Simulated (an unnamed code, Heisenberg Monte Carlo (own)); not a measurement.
**From J_ij to an ordering temperature, by hand: EuS**

The couplings of EuS come from one DFT run. What ordering temperature do they give in mean field, and can the program's values be reproduced by hand?

Calculated with the unnamed code; PBEsol with U = 6 eV on Eu f; plane-wave spin-polarised DFT, collinear, default PAW files, exchange couplings from one run's states.

**Measured values to reproduce.**

For EuS, NaCl-type (B1) (quoted from earlier work), “Crystal-field mediated electronic transitions of EuS up to 35 GPa” (2022, pmc:8786971) quotes earlier work: ordering temperature (Curie temperature) 16.2 K [Literature value quoted in the introduction; the same 16.2 K is also printed for EuSe and …].

The database entry behind the starting cell differs from later determinations by our own check (0.1 to 0.3 % short, probably kX units), so it need not match the best structure at ambient conditions.

In doubt: couplings from runs with rigid moments are approximate, which bears on exchange couplings and what follows from them.

## Step 1: Set-up

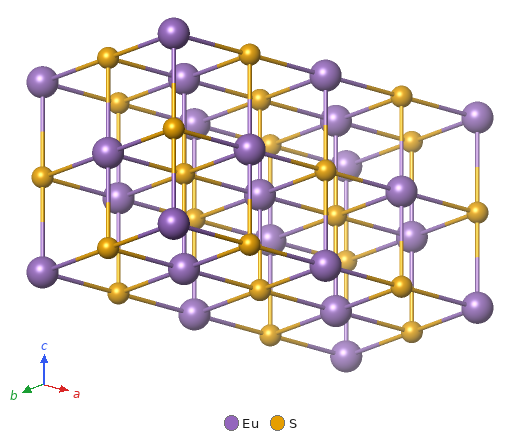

The starting structure, seen from a free direction (europium purple, sulfur orange). 2×1×1 cells are drawn. This picture shows the conventional cell, with its axes. Some periodic images of atoms are drawn too.

## Step 2: The couplings

input.yaml reads:

```yaml
crystal:
  lattice:
    - [0.0, 2.9785, 2.9785]
    - [2.9785, 0.0, 2.9785]
    - [2.9785, 2.9785, 0.0]
  atoms:
    - { symbol: Eu, position: [0.0, 0.0, 0.0], spin: 6.9 }
    - { symbol: S, position: [0.5, 0.5, 0.5] }
magnetization:
  spin_polarized: true
kpoints:
  mp_grid: { grid: [8, 8, 8] }
  band_path:
    path:
      - [0.0, 0.0, 0.0]
      - [0.5, 0.0, 0.5]
      - [0.625, 0.25, 0.625]
      - [0.375, 0.375, 0.75]
      - [0.0, 0.0, 0.0]
      - [0.5, 0.5, 0.5]
      - [0.5, 0.25, 0.75]
    npoints: 11
hamiltonian:
  xc: pbesol
  hubbard: { sites: [{ species: Eu, l: f, u_eff: 6.0 }] }
scf:
  occupations: { method: fermi_dirac, width: 0.05 }
  lower_state_search: "off"
output:
  write_bands: true
  eigenstates:
    nscf_kmesh: { grid: [8, 8, 8] }
    top_band: c36
    exchange_couplings: { magnetic: [{ species: Eu }] }
checkpoint:
  read: ground.run
```

Started as:

```sh
dft run input.yaml --threads 2 --pin off --max-ram 5120MiB --backend cpu --events-out ev --progress --plain --runs-dir out
```

Numbers of over 12 decimals in the logs are rounded to 6 here.

The log of the run:

```text
[...]
k-point 0 ↑: bands = [... 8 lower, 7.6171, 7.8259, 7.8259, 7.8259, 8.8501, 8.8501, 8.8501, 11.0209, ... 3 higher]
  k-point 1 ↑: bands = [... 8 lower, 7.6296, 7.8011, 7.8011, 7.8268, 8.4332, 8.5678, 8.5678, 11.3637, ... 3 higher]
  k-point 2 ↑: bands = [... 8 lower, 7.6550, 7.7464, 7.7464, 7.8287, 8.0249, 8.1260, 8.1260, 11.6947, ... 3 higher]
  k-point 28 ↓: bands = [... 8 lower, 12.5670, 12.5670, 14.5799, 15.1958, 16.3894, 18.0799, 18.0799, 18.3220, ... 3 higher]
Occupation matrices written to <dir>
[key lines of the parts left out:]
SCF converged after 2 iterations
Magnetization: 7.0000 μB (15.0000 up, 8.0000 down)
Free energy (F): -9553.428458 eV
Fermi energy:    9.139874 eV
```

The job ended after 62 s (2 threads of Arm Neoverse V2, shared host; peak memory 1.8 GiB).

This run about the ferromagnetic state, at constrained moments, gave the couplings below. The convention is E = −Σ J_ij e_i·e_j over ordered pairs of unit vectors, so every pair counts twice and J > 0 favours parallel moments. The Eu atoms that carry the moments see the same couplings, so one of them stands for all; s is +1 for neighbours whose moment is parallel in this state and −1 for opposed ones.

```csv
distance (Å),neighbours z,s,J (meV)
4.21,12,+1,0.535
5.96,6,+1,-0.116
7.30,24,+1,0.00246
```

Shells beyond 7.30 Å are left out: from this cut on the running sum stays, over the next shells, within 2.5 % of the sum out to 11.1 Å, so closeness to the program's value is partly built in; the exercise shows the formula.

## Step 3: The molecular field

Replace the neighbours of one spin by their thermal mean, ⟨e_j⟩ = s_j m ẑ. Since each pair enters the energy twice, the spin feels E = −h e_z with h = 2 J₀ m and J₀ = Σ z s J. A classical unit vector in this field has m = L(h/k_BT), and the Langevin function starts as L(x) ≈ x/3. A solution with m ≠ 0 first appears where 2 J₀/(3 k_BT) = 1.

| distance (Å) | z × s × J | term (meV) | running J₀ (meV) | 2 J₀/3k_B (K) |
| --- | --- | --- | --- | --- |
| 4.21 | 12 × (+1) × (0.535) | 6.42 | 6.42 | 49.7 |
| 5.96 | 6 × (+1) × (-0.116) | -0.696 | 5.72 | 44.3 |
| 7.30 | 24 × (+1) × (0.00246) | 0.0590 | 5.78 | 44.7 |

With k_B = 0.08617 meV/K: T = 2 × 5.783 / (3 × 0.08617) = 44.7 K. The program, summing all shells, gives 45.3 K.

## Step 4: A magnon energy

A small precession e_i ∝ exp(iq·R_i) about the ferromagnet obeys ħω(q) = (2g/μ)[J(0) − J(q)], without damping, with g = 2, μ = 6.996 the moment in Bohr magnetons that a rotation carries, and J(q) = Σ J cos(q·R). At the point X, q = (0.500, 0.000, 0.500) in fractions of the reciprocal vectors:

| distance (Å) | z | Σ cos(q·R) | (z − Σ cos) × J (meV) |
| --- | --- | --- | --- |
| 4.21 | 12 | -4.00 | 8.56 |
| 5.96 | 6 | 6.00 | 0 |
| 7.30 | 24 | -8.00 | 0.0787 |

The sum is 8.64 meV, so ħω = 4 × 8.639 / 6.996 = 4.94 meV. The program's branch has 4.96 meV there.

## Step 5: Spin-wave stiffness

For small q, 1 − cos(q·R) ≈ (q·R)²/2, and the mean over directions gives q²R²/6. So ħω = D q² with D = (4/μ) Σ z J R²/6 = 8.80 meV Å² from the listed shells; the program's fit gives 8.99 meV Å². The two agree.

## Step 6: A check against total energies

The energy of a collinear order is −Σ z s J a spin, with the signs s of that order. Summed by program over every pair out to 11.1 Å, against the free energies of self-consistent runs at a smearing of 0.05 eV (meV a magnetic atom, above «ferro +»; q in fractions of the reciprocal vectors of the smallest cell):

| typed order | from the couplings | self-consistent | largest moment (μB) |
| --- | --- | --- | --- |
| antiferro q=(0,0,1/2) +− | 5.12 | 4.74 | 6.86 |
| antiferro q=(0,1/2,1/2) +− | 8.69 | 7.94 | 6.85 |

## Step 7: Summary of results

| Property | Result |
| --- | --- |
| J₀ from the table | 5.78 meV |
| mean-field temperature by hand | 44.7 K |
| mean-field temperature of the program | 45.3 K |
| magnon at X, by hand and by the program | 4.94 and 4.96 meV |
| spin-wave stiffness, by hand and by the program | 8.80 and 8.99 meV Å² |

In words: The table gives J₀ = 5.78 meV and a mean-field temperature of 44.7 K, 1.3 % from the program's value. Summed by distance, the neighbours at 4.21 Å support the order most, with 6.42 meV. The negative terms, 1 of 3, work against the order and lower J₀ by 0.696 meV together. The couplings miss the energies of the other orders by up to 9 %; leaving out the last 1 Å of pairs moves the sums by under 0.01 meV. Fluctuations lower the estimate: 32.5 K by Tyablikov, 33.1 K by Monte Carlo (own code), smoothed heat-capacity peak and 36.5 K by its susceptibility peak, against 45.3 K in mean field. Possible causes of the miss against experiment: the U used is a customary value; the sums over empty bands are not converged.

To bear in mind: The temperatures are classical; the common factor (S+1)/S = 1.3 would raise each of them and widen every miss. On simple test lattices, Monte Carlo cells of this size put the heat-capacity peak about 5 % under the transition. In sibling runs with other settings (the kind of rotation, Hund's J and double counting; 2 of 3 at rigid moments) the mean-field temperature, where this order stays the lowest by its couplings, runs from 35.4 to 45.3 K; it is not, or not firmly, in 1 (around mean field). This exercise is set only for crystals whose listed pairs give the program's mean-field value within 4 %, so that agreement is no test of the method. Temperatures are for classical spins of fixed length. Couplings of f moments are uncertain: rigid ones can be several times the constrained ones, and both can miss. Leaving out the upper third of the empty bands moves the rigid couplings of this run by 19 % of the largest, so the sums are far from converged. The cell is a database entry; whether it is the phase that this substance takes at low temperature was not checked, so the results belong to this structure alone. The program's own search for lower states was off in the run that this rests on. The 4f shell is half filled, so it carries no orbital moment to first order.

Comparison with the measured values:

| quantity | measured | mean field, by hand | Tyablikov | Monte Carlo (own code), smoothed heat-capacity peak | its susceptibility peak |
| --- | --- | --- | --- | --- | --- |
| ordering temperature (K) | 16.2 | 44.7 (+176.2 %) | 32.5 (+100.3 %) | 33.1 (+104.2 %) | 36.5 (+125.1 %) |

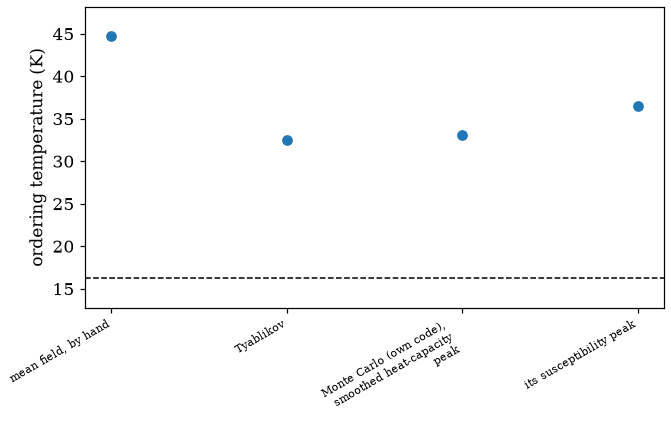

The ordering temperature by level; the dashed line is the measured value.

Measured values from pmc:8786971 (2022).

How well it matches: For the ordering temperature, of the levels listed nearest comes Tyablikov (+100.3 %) and farthest mean field, by hand (+176.2 %). No cell relaxation is part of this session. Limits of convergence are named above.

[Logs and program files are shortened in this print: banners, set-up blocks, solver, clock and traceback lines can be left out without a mark of their own.]

[Logs are printed without paths, hosts, clocks, repeated set-up lines and the standing remarks that a program may print on its own settings, such as how far it seeks lower states.]

[Hosts, paths, dates, database ids (printed as entryN), source tags and the programs' standing remarks are cut or masked in the printed files.]

[Where a cell is said to come from a database of computed structures, the database is the Materials Project.]
